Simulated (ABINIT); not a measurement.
**Quasiparticle gap of PtSeS (P3m1) in ABINIT**

How does a plane-wave GW calculation on PtSeS (P3m1) run from the first input to the gap?

Main program and level: ABINIT 10.8.3; PBEsol and many-body steps on it, plane waves.

## 1. Starting point

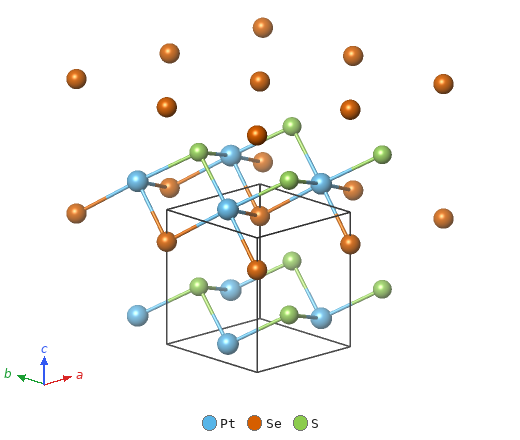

The cell as given, from a free direction (platinum blue, selenium orange, sulfur green). 2×2×2 cells are drawn. Bonds to atoms that aren't drawn are left out. Some periodic images of atoms are drawn too.

The cell and positions are those that the Materials Project relaxed with its own functionals (PBE, PBE+U or r2SCAN), kept fixed.

## 2. Ground state

This step: ABINIT 10.8.3; DFT, PBEsol with spin-orbit coupling, plane waves, norm-conserving pseudopotentials.

The ground-state density comes first.

run.abi

```
acell 3*1.0 Angstrom
rprim 
  3.682483399834 -0.000000000008 0.000000000000
  -1.841241699910 3.189124173275 0.000000000000
  0.000000000000 0.000000000000 5.426380000000
ntypat 3
znucl 78 34 16
natom 3
typat 1 2 3
xred 
  0.333333333333 0.666666666667 0.008069000000
  -0.000000000000 0.000000000000 0.761670000000
  0.666666666667 0.333333333333 0.230261000000
pp_dirpath "pseudos"
pseudos "Pt.upf, Se.upf, S.upf"
ecut 48
nspinor 2
ngkpt 6 6 4
nshiftk 1
shiftk 0 0 0
kptopt 1
chksymbreak 0
nband 58
occopt 1
tolvrs 1e-10
nstep 60
prtwf 0
optforces 0
optstress 0
indata_prefix "in"
outdata_prefix "out"
tmpdata_prefix "tmp"
```

Launch:

```
$ OMP_NUM_THREADS=1 mpirun -n 8 abinit run.abi > log
```

Numbers of over 12 decimals in the logs are rounded to 6 here.

The log of the run:

```text
.Version 10.8.3 of ABINIT. v10.8.2 released Aug 2026.

 Symmetries : space group P3 m 1 (#156); Bravais hP (primitive hexag.)
================================================================================
 Values of the parameters that define the memory need of the present run
     intxc =       0    ionmov =       0      iscf =       7    lmnmax =      26
     lnmax =      26     mgfft =      64  mpssoang =       7    mqgrid =    3199
     natom =       3  nloc_mem =       1    nspden =       1   nspinor =       2
    nsppol =       1      nsym =       6    n1xccc =    2501    ntypat =       3
    occopt =       1   xclevel =       2
-    mband =          58        mffmem =           1         mkmem =           3
       mpw =        6856          nfft =      129600          nkpt =          24
================================================================================
  Rough estimation (10% accuracy) of disk space for files :
================================================================================

--------------------------------------------------------------------------------
------------- Echo of variables that govern the present computation ------------
--------------------------------------------------------------------------------
 -outvars: echo values of preprocessed input variables --------
            acell      1.8897261259E+00  1.8897261259E+00  1.8897261259E+00 Bohr

      chksymbreak           0
             ecut      4.80000000E+01 Hartree
-          fftalg         312

              ixc     -116133
              kpt      0.00000000E+00  0.00000000E+00  0.00000000E+00
                       1.66666667E-01  0.00000000E+00  0.00000000E+00
                       3.33333333E-01  0.00000000E+00  0.00000000E+00
                       5.00000000E-01  0.00000000E+00  0.00000000E+00
                       1.66666667E-01  1.66666667E-01  0.00000000E+00
                       3.33333333E-01  1.66666667E-01  0.00000000E+00
                       3.33333333E-01  3.33333333E-01  0.00000000E+00
                       0.00000000E+00  0.00000000E+00  2.50000000E-01
                       1.66666667E-01  0.00000000E+00  2.50000000E-01
   [... 13 further rows ...]
                       3.33333333E-01  1.66666667E-01  5.00000000E-01
                       3.33333333E-01  3.33333333E-01  5.00000000E-01
         kptrlatt        6    0    0      0    6    0      0    0    4
          kptrlen      4.10174882E+01
P           mkmem           3
            natom           3
            nband          58
            ngfft          45      45      64
             nkpt          24
          nspinor           2
            nstep          60
             nsym           6
           ntypat           3
              occ      1.000000  1.000000  1.000000  1.000000  1.000000  1.000000
                       1.000000  1.000000  1.000000  1.000000  1.000000  1.000000
                       1.000000  1.000000  1.000000  1.000000  1.000000  1.000000
                       1.000000  1.000000  1.000000  1.000000  1.000000  1.000000
                       1.000000  1.000000  1.000000  1.000000  1.000000  1.000000
                       1.000000  1.000000  1.000000  1.000000  1.000000  1.000000
                       1.000000  1.000000  1.000000  1.000000  1.000000  1.000000
                       1.000000  1.000000  1.000000  1.000000  1.000000  1.000000
                       0.000000  0.000000  0.000000  0.000000  0.000000  0.000000
                       0.000000  0.000000  0.000000  0.000000
        optforces           0
        optstress           0
            prtwf           0
            rprim      3.6824833998E+00 -8.0000000000E-12  0.0000000000E+00
[...]
spgroup         156

           tolvrs      1.00000000E-10

             xred      3.3333333333E-01  6.6666666667E-01  8.0690000000E-03
[...]
znucl       78.00000   34.00000   16.00000

================================================================================

 chkinp: Checking input parameters for consistency.

================================================================================
== DATASET  1 ==================================================================
-   mpi_nproc: 8, omp_nthreads: 1 (-1 if OMP is not activated)

--- !DatasetInfo
iteration_state: {dtset: 1, }
dimensions: {natom: 3, nkpt: 24, mband: 58, nsppol: 1, nspinor: 2, nspden: 1, mpw: 6856, }
cutoff_energies: {ecut:  48.0, pawecutdg:  -1.0, }
electrons: {nelect:   4.80000000E+01, charge:   0.00000000E+00, occopt:   1.00000000E+00, tsmear:   1.00000000E-02, }

 Real(R)+Recip(G) space primitive vectors, cartesian coordinates (Bohr,Bohr^-1):
 R(1)=  6.9588851  0.0000000  0.0000000  G(1)=  0.1437012  0.0829659  0.0000000
 R(2)= -3.4794425  6.0265713  0.0000000  G(2)=  0.0000000  0.1659318  0.0000000
 R(3)=  0.0000000  0.0000000 10.2543721  G(3)=  0.0000000  0.0000000  0.0975194
 Unit cell volume ucvol=  4.3005008E+02 bohr^3
 Angles (23,13,12)=  9.00000000E+01  9.00000000E+01  1.20000000E+02 degrees

 getcut: wavevector=  0.0000  0.0000  0.0000  ngfft=  45  45  64
         ecut(hartree)=     48.000   => boxcut(ratio)=   2.00118

--- Pseudopotential description ------------------------------------------------
- Pt Generated using ONCVPSP code by D. R. Hamann
[...]
nproj     2     2     2     0
     spin-orbit psp
        nprojso     4     3     0
  pspatm : epsatm=   25.28813453
         --- l  ekb(1:nproj) -->
[...]
spin-orbit 1    0.230117    0.110192   -0.000737   -0.000089
  spin-orbit 2    0.019988    0.015227   -0.000068
 pspatm: atomic psp has been read  and splines computed

- S Generated using ONCVPSP code by D. R. Hamann
- 16.00000   6.00000  180509                  znucl, zion, pspdat
12 -116133 2 -1 1146                          pspcod,pspxc,lmax,lloc,mmax
     nproj     2     3     2     0
     spin-orbit psp
        nprojso     3     3     0
  pspatm : epsatm=    8.72165897
         --- l  ekb(1:nproj) -->
[...]
1    3.284630    0.898160    0.000327
[...]
spin-orbit 1    0.096445   -0.028225    0.009538
  spin-orbit 2    0.001616    0.000365   -0.000196
 pspatm: atomic psp has been read  and splines computed

   2.90615088E+03                                ecore*ucvol(ha*bohr**3)
--------------------------------------------------------------------------------

_setup2: Arith. and geom. avg. npw (full set) are    6831.799    6831.788

================================================================================

--- !BeginCycle
iteration_state: {dtset: 1, }
solver: {iscf: 7, nstep: 60, nline: 4, wfoptalg: 0, }
tolerances: {tolvrs: 1.00E-10, }

     iter   Etot(hartree)      deltaE(h)  residm     vres2
 ETOT  1  -477.37069665560    -4.774E+02 1.847E+00 3.715E+03
 ETOT  2  -479.01739095638    -1.647E+00 2.726E-02 9.798E+03
 ETOT  3  -479.86360398257    -8.462E-01 1.013E-02 3.191E+02
 ETOT  4  -479.87653840373    -1.293E-02 1.851E-02 1.314E+02
 ETOT  5  -479.87895960889    -2.421E-03 4.297E-03 8.989E+01
 ETOT  6  -479.88403351601    -5.074E-03 1.797E-03 7.018E+00
 ETOT  7  -479.88444560071    -4.121E-04 1.407E-03 9.597E-01
 ETOT  8  -479.88449952899    -5.393E-05 1.206E-03 2.593E-02
 ETOT  9  -479.88450083940    -1.310E-06 1.846E-03 4.338E-04
 ETOT 10  -479.88450085974    -2.033E-08 1.162E-03 3.139E-06
 ETOT 11  -479.88450085991    -1.721E-10 1.181E-03 2.358E-07
 ETOT 12  -479.88450085992    -1.137E-11 7.314E-04 1.112E-08
 ETOT 13  -479.88450085990     1.785E-11 1.150E-03 1.840E-09
 ETOT 14  -479.88450085992    -1.859E-11 5.337E-04 1.051E-10
 ETOT 15  -479.88450085992     2.387E-12 8.794E-04 3.268E-12

 At SCF step   15       vres2   =  3.27E-12 < tolvrs=  1.00E-10 =>converged.

--- !ResultsGS
iteration_state: {dtset: 1, }
comment   : Summary of ground state results
lattice_vectors:
- [  6.9588851,  -0.0000000,   0.0000000, ]
- [ -3.4794425,   6.0265713,   0.0000000, ]
- [  0.0000000,   0.0000000,  10.2543721, ]
lattice_lengths: [   6.95889,    6.95889,   10.25437, ]
lattice_angles: [ 90.000,  90.000, 120.000, ] # degrees, (23, 13, 12)
lattice_volume:   4.3005008E+02
convergence: {deltae:  2.387E-12, res2:  3.268E-12, residm:  8.794E-04, diffor:  0.000E+00, }
etotal    :  -4.79884501E+02
entropy   :   0.00000000E+00
fermie    :   2.56891548E-01
cartesian_stress_tensor: null
pressure_GPa: null
xred      :
- [  3.3333E-01,   6.6667E-01,   8.0690E-03, Pt]
- [ -3.3336E-13,   3.3325E-13,   7.6167E-01, Se]
- [  6.6667E-01,   3.3333E-01,   2.3026E-01,  S]
cartesian_forces: null
force_length_stats: {min: null, max: null, mean: null, }

 Integrated electronic density in atomic spheres:
 ------------------------------------------------
 Atom  Sphere_radius  Integrated_density
[...]
2        2.00000         21.17480712
    3        2.00000          3.81466694
================================================================================

 ----iterations are completed or convergence reached----

 Mean square residual over all n,k,spin=   10.154E-07; max=  87.942E-05
 reduced coordinates (array xred) for    3 atoms
       0.333333333333      0.666666666667      0.008069000000
      -0.000000000000      0.000000000000      0.761670000000
       0.666666666666      0.333333333334      0.230261000000
 rms dE/dt=  0.0000E+00; max dE/dt=  0.0000E+00; dE/dt below (all hartree)
    1       0.000000000000      0.000000000000      0.000000000000
    2       0.000000000000      0.000000000000      0.000000000000
    3       0.000000000000      0.000000000000      0.000000000000

 cartesian coordinates (angstrom) at end:
    1      2.83e-12     2.126083     0.043785
    2     -1.84e-12     1.06e-12     4.133111
    3      1.841242     1.063041     1.249484
 length scales=  1.889726125908  1.889726125908  1.889726125908 bohr
              =  1.000000000000  1.000000000000  1.000000000000 angstroms
 prteigrs : about to open file out_EIG
 Fermi (or HOMO) energy (hartree) =   0.25689   Average Vxc (hartree)=  -0.39918
 Eigenvalues (hartree) for nkpt=  24  k points:
 kpt#   1, nband= 58, wtk=  0.00694, kpt=  0.0000  0.0000  0.0000 (reduced coord)
  -7.38932   -7.38932   -5.31876   -5.31876   -5.10342   -5.10342   -5.10240   -5.10240
  -3.38584   -3.38584   -2.11002   -2.11002   -1.55868   -1.55868   -1.55661   -1.55661
  -1.53306   -1.53306   -1.53185   -1.53185   -1.50064   -1.50064   -1.49946   -1.49946
  -1.49898   -1.49898   -0.28906   -0.28906   -0.20117   -0.20117    0.01966    0.01966
   0.02550    0.02550    0.03937    0.03937    0.11951    0.11951    0.12911    0.12911
   0.18392    0.18392    0.21654    0.21654    0.23025    0.23025    0.25689    0.25689
   0.32730    0.32730    0.33314    0.33314    0.41141    0.41141    0.42290    0.42290
   0.52498    0.52498
 prteigrs : prtvol=0 or 1, do not print more k-points.

--- !EnergyTerms
iteration_state     : {dtset: 1, }
comment             : Components of total free energy in Hartree
kinetic             :  1.87089755967962E+02
hartree             :  1.96417327342333E+02
xc                  : -5.53413943995970E+01
Ewald energy        : -2.11432793956029E+02
psp_core            :  6.75770338019927E+00
local_psp           : -5.26828441278816E+02
non_local_psp       : -7.65466579159692E+01
total_energy        : -4.79884500859917E+02
total_energy_eV     : -1.30583225063590E+04
band_energy         : -7.69638666410847E+01

== END DATASET(S) ==============================================================
================================================================================

 -outvars: echo values of variables after computation  --------
           etotal     -4.7988450086E+02
            nband          58
             nkpt          24
          spgroup         156
 [... the other variables as echoed above ...]

 Calculation completed.
```

Run time: 7.3 min. Hardware: 8 MPI ranks of Arm Neoverse N1, shared host; peak memory 1.1 GiB.

Numbers from this step:

```
total energy               : -13058.3225 eV
gap                        : 0.3913 eV
k of the valence top       : 0, 0, 0
k of the conduction bottom : 0.3333, 0.3333, 0
least direct gap           : 1.155 eV
```

The gap is indirect, with the least direct gap 0.76 eV higher.

[end of part 1 of 3]

[Paths, hosts, dates, memory and timing lines, banners, echoed tables and standing remarks are left out of the program output.]

[Logs are printed without paths, hosts, clocks, repeated set-up lines and the standing remarks that a program may print on its own settings, such as how far it seeks lower states.]

[Runs of the session that timed out or met a known fault of the program may be left out.]

[Hosts, paths, dates, database ids (printed as entryN), source tags and the programs' standing remarks are cut or masked in the printed files.]

[G0W0 gaps are taken among the corrected bands and points alone; a level outside them can change the order at an edge.]

[Where the unnamed code stands beside ABINIT at settings called matched, ABINIT's density can come from a denser mesh and the files from another edition; pairs whose starting gaps differed by over 0.03 eV were left out, so agreement reads better than it is.]
